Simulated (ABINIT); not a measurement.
# Quasiparticle gap of FeS2 (Marcasite) in ABINIT, part 2 of 3

Wanted: ground state, empty states, screening and self-energy for FeS2 (Marcasite).

ABINIT 10.8.3; PBE and many-body steps on it, plane waves. Known limits of the many-body steps: not at the basis limit; no spin polarisation; d states lean on the start; coarse k mesh.

So far. Step 2 (Ground state): The gap is indirect, with the least direct gap 0.29 eV higher.

The database entry behind the starting cell differs from later determinations by our own check (an axis about 0.6 % short against later determinations), so it need not match the best structure at ambient conditions.

## Step 3: Bands along the symmetry lines

Level of this step: DFT, PBE, plane waves, norm-conserving pseudopotentials (ABINIT).

The cheap functional maps the bands first; the places of the edges decide which points the dearer methods must see.

The input, run.abi:

```
acell 3*1.0 Angstrom
rprim 
  4.440000000000 0.000000000000 0.000000000000
  0.000000000000 5.390000000000 0.000000000000
  0.000000000000 0.000000000000 3.370000000000
ntypat 2
znucl 26 16
natom 6
typat 1 1 2 2 2 2
xred 
  0.000000000000 0.000000000000 0.000000000000
  0.500000000000 0.500000000000 0.500000000000
  0.203000000000 0.375000000000 0.000000000000
  0.297000000000 0.875000000000 0.500000000000
  0.797000000000 0.625000000000 0.000000000000
  0.703000000000 0.125000000000 0.500000000000
pp_dirpath "pseudos"
pseudos "Fe.upf, S.upf"
ecut 41
iscf -2
irdden 1
kptopt 0
nkpt 100
kpt 
  0.00000000 0.00000000 0.00000000
  0.06250000 0.00000000 0.00000000
  0.12500000 0.00000000 0.00000000
  0.18750000 0.00000000 0.00000000
  0.25000000 0.00000000 0.00000000
  0.31250000 0.00000000 0.00000000
  0.37500000 0.00000000 0.00000000
  0.43750000 0.00000000 0.00000000
  0.50000000 0.00000000 0.00000000
  0.50000000 0.06250000 0.00000000
  0.50000000 0.12500000 0.00000000
  0.50000000 0.18750000 0.00000000
  0.50000000 0.25000000 0.00000000
  0.50000000 0.31250000 0.00000000
  0.50000000 0.37500000 0.00000000
  0.50000000 0.43750000 0.00000000
  0.50000000 0.50000000 0.00000000
  0.43750000 0.50000000 0.00000000
  0.37500000 0.50000000 0.00000000
  0.31250000 0.50000000 0.00000000
  0.25000000 0.50000000 0.00000000
  0.18750000 0.50000000 0.00000000
  0.12500000 0.50000000 0.00000000
  0.06250000 0.50000000 0.00000000
  0.00000000 0.50000000 0.00000000
  0.00000000 0.43750000 0.00000000
  0.00000000 0.37500000 0.00000000
  0.00000000 0.31250000 0.00000000
  0.00000000 0.25000000 0.00000000
  0.00000000 0.18750000 0.00000000
  0.00000000 0.12500000 0.00000000
  0.00000000 0.06250000 0.00000000
  0.00000000 0.00000000 0.00000000
  0.00000000 0.00000000 0.06250000
  0.00000000 0.00000000 0.12500000
  0.00000000 0.00000000 0.18750000
  0.00000000 0.00000000 0.25000000
  0.00000000 0.00000000 0.31250000
  0.00000000 0.00000000 0.37500000
  0.00000000 0.00000000 0.43750000
  0.00000000 0.00000000 0.50000000
  0.06250000 0.00000000 0.50000000
  0.12500000 0.00000000 0.50000000
  0.18750000 0.00000000 0.50000000
  0.25000000 0.00000000 0.50000000
  0.31250000 0.00000000 0.50000000
  0.37500000 0.00000000 0.50000000
  0.43750000 0.00000000 0.50000000
  0.50000000 0.00000000 0.50000000
  0.50000000 0.06250000 0.50000000
  0.50000000 0.12500000 0.50000000
  0.50000000 0.18750000 0.50000000
  0.50000000 0.25000000 0.50000000
  0.50000000 0.31250000 0.50000000
  0.50000000 0.37500000 0.50000000
  0.50000000 0.43750000 0.50000000
  0.50000000 0.50000000 0.50000000
  0.43750000 0.50000000 0.50000000
  0.37500000 0.50000000 0.50000000
  0.31250000 0.50000000 0.50000000
  0.25000000 0.50000000 0.50000000
  0.18750000 0.50000000 0.50000000
  0.12500000 0.50000000 0.50000000
  0.06250000 0.50000000 0.50000000
  0.00000000 0.50000000 0.50000000
  0.00000000 0.43750000 0.50000000
  0.00000000 0.37500000 0.50000000
  0.00000000 0.31250000 0.50000000
  0.00000000 0.25000000 0.50000000
  0.00000000 0.18750000 0.50000000
  0.00000000 0.12500000 0.50000000
  0.00000000 0.06250000 0.50000000
  0.00000000 0.00000000 0.50000000
  0.50000000 0.00000000 0.00000000
  0.50000000 0.00000000 0.06250000
  0.50000000 0.00000000 0.12500000
  0.50000000 0.00000000 0.18750000
  0.50000000 0.00000000 0.25000000
  0.50000000 0.00000000 0.31250000
  0.50000000 0.00000000 0.37500000
  0.50000000 0.00000000 0.43750000
  0.50000000 0.00000000 0.50000000
  0.00000000 0.50000000 0.00000000
  0.00000000 0.50000000 0.06250000
  0.00000000 0.50000000 0.12500000
  0.00000000 0.50000000 0.18750000
  0.00000000 0.50000000 0.25000000
  0.00000000 0.50000000 0.31250000
  0.00000000 0.50000000 0.37500000
  0.00000000 0.50000000 0.43750000
  0.00000000 0.50000000 0.50000000
  0.50000000 0.50000000 0.00000000
  0.50000000 0.50000000 0.06250000
  0.50000000 0.50000000 0.12500000
  0.50000000 0.50000000 0.18750000
  0.50000000 0.50000000 0.25000000
  0.50000000 0.50000000 0.31250000
  0.50000000 0.50000000 0.37500000
  0.50000000 0.50000000 0.43750000
  0.50000000 0.50000000 0.50000000
istwfk *1
nband 35
nbdbuf 2
tolwfr 1e-08
nstep 40
prtwf 0
prtvol 0
indata_prefix "in"
outdata_prefix "out"
tmpdata_prefix "tmp"
```

On the command line:

```console
OMP_NUM_THREADS=1 mpirun -n 4 abinit run.abi > log
```

Numbers of over 12 decimals in the logs are rounded to 6 here.

The log of the run:

```text
.Version 10.8.3 of ABINIT. v10.8.2 released Aug 2026.

 Symmetries : space group Pn n m (# 58); Bravais oP (primitive ortho.)
[... echo of the input left out ...]
== DATASET  1 ==================================================================
-   mpi_nproc: 4, omp_nthreads: 1 (-1 if OMP is not activated)

--- !DatasetInfo
iteration_state: {dtset: 1, }
dimensions: {natom: 6, nkpt: 100, mband: 35, nsppol: 1, nspinor: 1, nspden: 1, mpw: 6856, }
cutoff_energies: {ecut:  41.0, pawecutdg:  -1.0, }
electrons: {nelect:   5.60000000E+01, charge:   0.00000000E+00, occopt:   1.00000000E+00, tsmear:   1.00000000E-02, }

 Real(R)+Recip(G) space primitive vectors, cartesian coordinates (Bohr,Bohr^-1):
 R(1)=  8.3903840  0.0000000  0.0000000  G(1)=  0.1191841  0.0000000  0.0000000
 R(2)=  0.0000000 10.1856238  0.0000000  G(2)=  0.0000000  0.0981776  0.0000000
 R(3)=  0.0000000  0.0000000  6.3683770  G(3)=  0.0000000  0.0000000  0.1570259
 Unit cell volume ucvol=  5.4424975E+02 bohr^3
 Angles (23,13,12)=  9.00000000E+01  9.00000000E+01  9.00000000E+01 degrees

 getcut: wavevector=  0.0000  0.0000  0.0000  ngfft=  50  60  40
         ecut(hartree)=     41.000   => boxcut(ratio)=   2.04365

--- Pseudopotential description ------------------------------------------------
- Fe Generated using ONCVPSP code by D. R. Hamann
- 26.00000  16.00000  171031                  znucl, zion, pspdat
12 -101130 2 -1 1426                          pspcod,pspxc,lmax,lloc,mmax
     nproj     2     2     2
  pspatm : epsatm=   15.00261711
         --- l  ekb(1:nproj) -->
             0   10.165788    1.464615
             1    1.604130   -0.486925
             2   -5.507915   -2.033348
 pspatm: atomic psp has been read  and splines computed

- S Generated using ONCVPSP code by D. R. Hamann
- 16.00000   6.00000  171031                  znucl, zion, pspdat
12 -101130 2 -1 1146                          pspcod,pspxc,lmax,lloc,mmax
     nproj     2     2     2
  pspatm : epsatm=    9.01821529
         --- l  ekb(1:nproj) -->
[...]
pspatm: atomic psp has been read  and splines computed

--------------------------------------------------------------------------------

================================================================================
 prteigrs : about to open file out_EIG
 Non-SCF case, kpt    1 (  0.00000  0.00000  0.00000), residuals and eigenvalues=
  7.98E-09  3.75E-09  2.67E-09  7.83E-09  2.52E-09  8.96E-09  7.31E-09  3.20E-09
  8.49E-09  3.34E-09  2.50E-09  7.34E-09  4.08E-09  4.47E-09  8.08E-09  3.84E-09
  5.58E-09  5.62E-09  4.11E-09  5.24E-09  4.31E-09  6.57E-09  4.96E-09  8.32E-09
[...]
-2.8374E+00 -2.8374E+00 -1.5950E+00 -1.5950E+00 -1.5903E+00 -1.5903E+00
 -1.5883E+00 -1.5883E+00 -2.7209E-01 -1.8360E-01 -1.1624E-01 -8.9352E-02
  6.3888E-02  1.1810E-01  1.4144E-01  1.6278E-01  1.9123E-01  1.9608E-01
[...]
4.2493E-01  4.2493E-01  4.3558E-01  4.3558E-01  5.9189E-01
 Non-SCF case, kpt  100 (  0.50000  0.50000  0.50000), residuals and eigenvalues=
[...]
2.1507E-01  2.1507E-01  2.4644E-01  2.4644E-01  2.9313E-01  2.9313E-01
  3.2379E-01  3.2379E-01  3.3485E-01  3.3485E-01  4.0451E-01  4.0451E-01
  4.2331E-01  4.2331E-01  4.3792E-01  4.3792E-01  5.8815E-01

--- !ResultsGS
iteration_state: {dtset: 1, }
comment   : Summary of ground state results
lattice_vectors:
- [  8.3903840,   0.0000000,   0.0000000, ]
- [  0.0000000,  10.1856238,   0.0000000, ]
- [  0.0000000,   0.0000000,   6.3683770, ]
lattice_lengths: [   8.39038,   10.18562,    6.36838, ]
lattice_angles: [ 90.000,  90.000,  90.000, ] # degrees, (23, 13, 12)
lattice_volume:   5.4424975E+02
convergence: {deltae:  0.000E+00, res2:  0.000E+00, residm:  9.991E-09, diffor:  0.000E+00, }
etotal    :  -2.94930504E+02
entropy   :   0.00000000E+00
fermie    :   3.46445869E-01
cartesian_stress_tensor: null
pressure_GPa: null
xred      :
- [  0.0000E+00,   0.0000E+00,   0.0000E+00, Fe]
- [  5.0000E-01,   5.0000E-01,   5.0000E-01, Fe]
- [  2.0300E-01,   3.7500E-01,   0.0000E+00,  S]
- [  2.9700E-01,   8.7500E-01,   5.0000E-01,  S]
- [  7.9700E-01,   6.2500E-01,   0.0000E+00,  S]
- [  7.0300E-01,   1.2500E-01,   5.0000E-01,  S]
cartesian_forces: null
force_length_stats: {min: null, max: null, mean: null, }

 Integrated electronic density in atomic spheres:
 ------------------------------------------------
 Atom  Sphere_radius  Integrated_density
[...]
================================================================================

 ----iterations are completed or convergence reached----

 Mean square residual over all n,k,spin=   53.046E-10; max=  99.909E-10
 reduced coordinates (array xred) for    6 atoms
[...]
cartesian coordinates (angstrom) at end:
    1      0.000000     0.000000     0.000000
    2      2.220000     2.695000     1.685000
    3      0.901320     2.021250     0.000000
    4      1.318680     4.716250     1.685000
    5      3.538680     3.368750     0.000000
    6      3.121320     0.673750     1.685000
 length scales=  1.889726125908  1.889726125908  1.889726125908 bohr
              =  1.000000000000  1.000000000000  1.000000000000 angstroms
 prteigrs : about to open file out_EIG
 Eigenvalues (hartree) for nkpt= 100  k points:
 kpt#   1, nband= 35, wtk=  1.00000, kpt=  0.0000  0.0000  0.0000 (reduced coord)
[...]
kpt#   2, nband= 35, wtk=  1.00000, kpt=  0.0625  0.0000  0.0000 (reduced coord)
[...]
kpt#   3, nband= 35, wtk=  1.00000, kpt=  0.1250  0.0000  0.0000 (reduced coord)
[...]
kpt#  99, nband= 35, wtk=  1.00000, kpt=  0.5000  0.5000  0.4375 (reduced coord)
[...]
0.43558    0.43558    0.59189
 kpt# 100, nband= 35, wtk=  1.00000, kpt=  0.5000  0.5000  0.5000 (reduced coord)
[...]
0.20577    0.20577    0.21507    0.21507    0.24644    0.24644    0.29313    0.29313
   0.32379    0.32379    0.33485    0.33485    0.40451    0.40451    0.42331    0.42331
   0.43792    0.43792    0.58815

== END DATASET(S) ==============================================================
================================================================================

 -outvars: echo values of variables after computation  --------
            nband          35
             nkpt         100
          spgroup          58
 [... the other variables as echoed above ...]

 Calculation completed.
```

The job ended after 2.8 min (4 MPI ranks of Arm Neoverse V1, shared host; peak memory 0.64 GiB).

Numbers from this step:

```
gap                        : 0.7870 eV
k of the valence top       : 0.4375, 0, 0
k of the conduction bottom : 0, 0.5, 0.5
least direct gap           : 1.118 eV
```

The gap is 0.787 eV, −0.050 eV from the run before at this level.

Electronic bands along the path, in eV, zero at the top of the highest filled band:

| point | band 25 | band 26 | band 27 | band 28 | band 29 | band 30 | band 31 | band 32 |
| --- | --- | --- | --- | --- | --- | --- | --- | --- |
| Γ | -1.02 | -0.84 | -0.80 | -0.55 | 1.11 | 1.37 | 2.63 | 3.03 |
| X | -0.73 | -0.73 | -0.14 | -0.14 | 1.73 | 1.73 | 1.81 | 1.81 |
| S | -1.20 | -1.20 | -0.97 | -0.97 | 1.33 | 1.33 | 1.92 | 1.92 |
| Y | -0.89 | -0.89 | -0.36 | -0.36 | 1.08 | 1.08 | 2.39 | 2.39 |
| Γ | -1.02 | -0.84 | -0.80 | -0.55 | 1.11 | 1.37 | 2.63 | 3.03 |
| Z | -0.96 | -0.96 | -0.41 | -0.41 | 1.42 | 1.42 | 1.63 | 1.63 |
| U | -0.83 | -0.83 | -0.35 | -0.35 | 1.46 | 1.46 | 1.82 | 1.82 |
| R | -0.67 | -0.67 | -0.37 | -0.37 | 1.53 | 1.53 | 2.04 | 2.04 |
| T | -1.51 | -1.51 | -0.38 | -0.38 | 0.79 | 0.79 | 2.17 | 2.17 |
| Z | -0.96 | -0.96 | -0.41 | -0.41 | 1.42 | 1.42 | 1.63 | 1.63 |
| jump to X | -0.73 | -0.73 | -0.14 | -0.14 | 1.73 | 1.73 | 1.81 | 1.81 |
| U | -0.83 | -0.83 | -0.35 | -0.35 | 1.46 | 1.46 | 1.82 | 1.82 |
| jump to Y | -0.89 | -0.89 | -0.36 | -0.36 | 1.08 | 1.08 | 2.39 | 2.39 |
| T | -1.51 | -1.51 | -0.38 | -0.38 | 0.79 | 0.79 | 2.17 | 2.17 |
| jump to S | -1.20 | -1.20 | -0.97 | -0.97 | 1.33 | 1.33 | 1.92 | 1.92 |
| R | -0.67 | -0.67 | -0.37 | -0.37 | 1.53 | 1.53 | 2.04 | 2.04 |

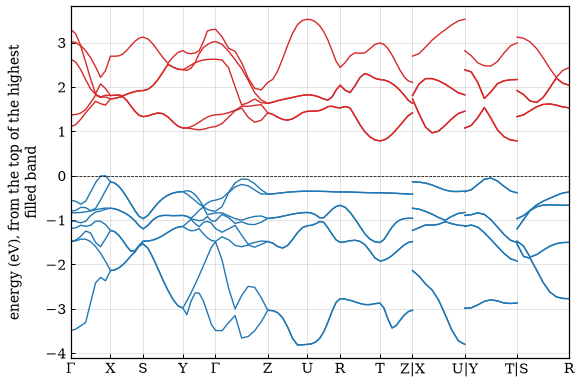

Electronic bands along the path; lines of filled and empty bands in two colours.

## Step 4: Empty states on the mesh, 4×2×4 mesh, 93 bands

The sums over transitions need many empty states on a uniform mesh; this step solves for them.

The input, run.abi:

```
acell 3*1.0 Angstrom
rprim 
  4.440000000000 0.000000000000 0.000000000000
  0.000000000000 5.390000000000 0.000000000000
  0.000000000000 0.000000000000 3.370000000000
ntypat 2
znucl 26 16
natom 6
typat 1 1 2 2 2 2
xred 
  0.000000000000 0.000000000000 0.000000000000
  0.500000000000 0.500000000000 0.500000000000
  0.203000000000 0.375000000000 0.000000000000
  0.297000000000 0.875000000000 0.500000000000
  0.797000000000 0.625000000000 0.000000000000
  0.703000000000 0.125000000000 0.500000000000
pp_dirpath "pseudos"
pseudos "Fe.upf, S.upf"
ecut 41
ngkpt 4 2 4
nshiftk 1
shiftk 0 0 0
kptopt 1
chksymbreak 0
iscf -2
irdden 1
istwfk *1
nband 93
nbdbuf 8
tolwfr 1e-09
nstep 60
prtvol 0
indata_prefix "in"
outdata_prefix "out"
tmpdata_prefix "tmp"
```

The log of the run:

```text
.Version 10.8.3 of ABINIT. v10.8.2 released Aug 2026.

 Symmetries : space group Pn n m (# 58); Bravais oP (primitive ortho.)
[... echo of the input left out ...]
== DATASET  1 ==================================================================
-   mpi_nproc: 4, omp_nthreads: 1 (-1 if OMP is not activated)

--- !DatasetInfo
iteration_state: {dtset: 1, }
dimensions: {natom: 6, nkpt: 18, mband: 93, nsppol: 1, nspinor: 1, nspden: 1, mpw: 6852, }
cutoff_energies: {ecut:  41.0, pawecutdg:  -1.0, }
electrons: {nelect:   5.60000000E+01, charge:   0.00000000E+00, occopt:   1.00000000E+00, tsmear:   1.00000000E-02, }

 Real(R)+Recip(G) space primitive vectors, cartesian coordinates (Bohr,Bohr^-1):
 R(1)=  8.3903840  0.0000000  0.0000000  G(1)=  0.1191841  0.0000000  0.0000000
 R(2)=  0.0000000 10.1856238  0.0000000  G(2)=  0.0000000  0.0981776  0.0000000
 R(3)=  0.0000000  0.0000000  6.3683770  G(3)=  0.0000000  0.0000000  0.1570259
 Unit cell volume ucvol=  5.4424975E+02 bohr^3
 Angles (23,13,12)=  9.00000000E+01  9.00000000E+01  9.00000000E+01 degrees

 getcut: wavevector=  0.0000  0.0000  0.0000  ngfft=  50  60  40
         ecut(hartree)=     41.000   => boxcut(ratio)=   2.04365

--- Pseudopotential description ------------------------------------------------
- Fe Generated using ONCVPSP code by D. R. Hamann
- 26.00000  16.00000  171031                  znucl, zion, pspdat
12 -101130 2 -1 1426                          pspcod,pspxc,lmax,lloc,mmax
     nproj     2     2     2
  pspatm : epsatm=   15.00261711
         --- l  ekb(1:nproj) -->
             0   10.165788    1.464615
             1    1.604130   -0.486925
             2   -5.507915   -2.033348
 pspatm: atomic psp has been read  and splines computed

- S Generated using ONCVPSP code by D. R. Hamann
- 16.00000   6.00000  171031                  znucl, zion, pspdat
12 -101130 2 -1 1146                          pspcod,pspxc,lmax,lloc,mmax
     nproj     2     2     2
  pspatm : epsatm=    9.01821529
         --- l  ekb(1:nproj) -->
[...]
pspatm: atomic psp has been read  and splines computed

--------------------------------------------------------------------------------

================================================================================
 prteigrs : about to open file out_EIG
 Non-SCF case, kpt    1 (  0.00000  0.00000  0.00000), residuals and eigenvalues=
  7.76E-10  9.03E-10  1.43E-10  1.68E-10  1.57E-10  3.05E-10  3.58E-10  2.36E-10
  3.17E-10  5.88E-10  2.72E-10  2.57E-10  5.91E-10  7.76E-10  9.65E-10  3.09E-10
  1.96E-10  4.16E-10  9.73E-10  1.83E-10  4.23E-10  5.09E-10  6.69E-10  1.50E-10
[...]
1.88E-05  2.33E-05  4.36E-05  3.56E-04  1.18E-03
 -2.8374E+00 -2.8374E+00 -1.5950E+00 -1.5950E+00 -1.5903E+00 -1.5903E+00
 -1.5883E+00 -1.5883E+00 -2.7209E-01 -1.8360E-01 -1.1624E-01 -8.9352E-02
  6.3888E-02  1.1810E-01  1.4144E-01  1.6278E-01  1.9123E-01  1.9608E-01
[...]
1.5132E+00  1.5610E+00  1.5649E+00  1.5870E+00  1.6127E+00  1.6205E+00
  1.6212E+00  1.6301E+00  1.6895E+00  1.7230E+00  1.7387E+00  1.7456E+00
[...]
prteigrs : prtvol=0 or 1, do not print more k-points.

--- !ResultsGS
iteration_state: {dtset: 1, }
comment   : Summary of ground state results
lattice_vectors:
- [  8.3903840,   0.0000000,   0.0000000, ]
- [  0.0000000,  10.1856238,   0.0000000, ]
- [  0.0000000,   0.0000000,   6.3683770, ]
lattice_lengths: [   8.39038,   10.18562,    6.36838, ]
lattice_angles: [ 90.000,  90.000,  90.000, ] # degrees, (23, 13, 12)
lattice_volume:   5.4424975E+02
convergence: {deltae:  0.000E+00, res2:  0.000E+00, residm:  9.983E-10, diffor:  0.000E+00, }
etotal    :  -2.94930504E+02
entropy   :   0.00000000E+00
fermie    :   3.46445869E-01
cartesian_stress_tensor: null
pressure_GPa: null
xred      :
- [  0.0000E+00,   0.0000E+00,   0.0000E+00, Fe]
- [  5.0000E-01,   5.0000E-01,   5.0000E-01, Fe]
- [  2.0300E-01,   3.7500E-01,   0.0000E+00,  S]
- [  2.9700E-01,   8.7500E-01,   5.0000E-01,  S]
- [  7.9700E-01,   6.2500E-01,   0.0000E+00,  S]
- [  7.0300E-01,   1.2500E-01,   5.0000E-01,  S]
cartesian_forces: null
force_length_stats: {min: null, max: null, mean: null, }

 Integrated electronic density in atomic spheres:
 ------------------------------------------------
 Atom  Sphere_radius  Integrated_density
[...]
================================================================================

 ----iterations are completed or convergence reached----

 Mean square residual over all n,k,spin=   44.756E-11; max=  99.832E-11
 reduced coordinates (array xred) for    6 atoms
[...]
0.797000000000      0.625000000000      0.000000000000
       0.703000000000      0.125000000000      0.500000000000

 cartesian coordinates (angstrom) at end:
    1      0.000000     0.000000     0.000000
    2      2.220000     2.695000     1.685000
    3      0.901320     2.021250     0.000000
    4      1.318680     4.716250     1.685000
    5      3.538680     3.368750     0.000000
    6      3.121320     0.673750     1.685000
 length scales=  1.889726125908  1.889726125908  1.889726125908 bohr
              =  1.000000000000  1.000000000000  1.000000000000 angstroms
 prteigrs : about to open file out_EIG
 Eigenvalues (hartree) for nkpt=  18  k points:
 kpt#   1, nband= 93, wtk=  0.03125, kpt=  0.0000  0.0000  0.0000 (reduced coord)
[...]
1.43704    1.45039    1.49022    1.49868    1.50419    1.50894    1.51319    1.56102
   1.56488    1.58697    1.61271    1.62052    1.62120    1.63010    1.68953    1.72302
   1.73869    1.74558    1.75060    1.77787    1.80008
 prteigrs : prtvol=0 or 1, do not print more k-points.

== END DATASET(S) ==============================================================
================================================================================

 -outvars: echo values of variables after computation  --------
            nband          93
             nkpt          18
          spgroup          58
 [... the other variables as echoed above ...]

 Calculation completed.
```

It took 92 s on 4 MPI ranks; peak memory 0.48 GiB; 6.1 min of CPU time.

Numbers from this step:

```yaml
gap: 0.8286 eV
k_of_the_valence_top: 0.25, 0, 0.25
k_of_the_conduction_bottom: 0, 0.5, 0.5
least_direct_gap: 1.171 eV
k_points_computed: 18
lowest_point_of_the_top_converged_band_above_the_valence_top: 32.77 eV
```

On this mesh the gap is 0.829 eV.

[end of part 2 of 3]

[Paths, hosts, dates, memory and timing lines, banners, echoed tables and standing remarks are left out of the program output.]

[Logs are printed without paths, hosts, clocks, repeated set-up lines and the standing remarks that a program may print on its own settings, such as how far it seeks lower states.]

[Runs of the session that timed out or met a known fault of the program may be left out.]

[Hosts, paths, dates, database ids (printed as entryN), source tags and the programs' standing remarks are cut or masked in the printed files.]

[G0W0 gaps are taken among the corrected bands and points alone; a level outside them can change the order at an edge.]

[Where the unnamed code stands beside ABINIT at settings called matched, ABINIT's density can come from a denser mesh and the files from another edition; pairs whose starting gaps differed by over 0.03 eV were left out, so agreement reads better than it is.]
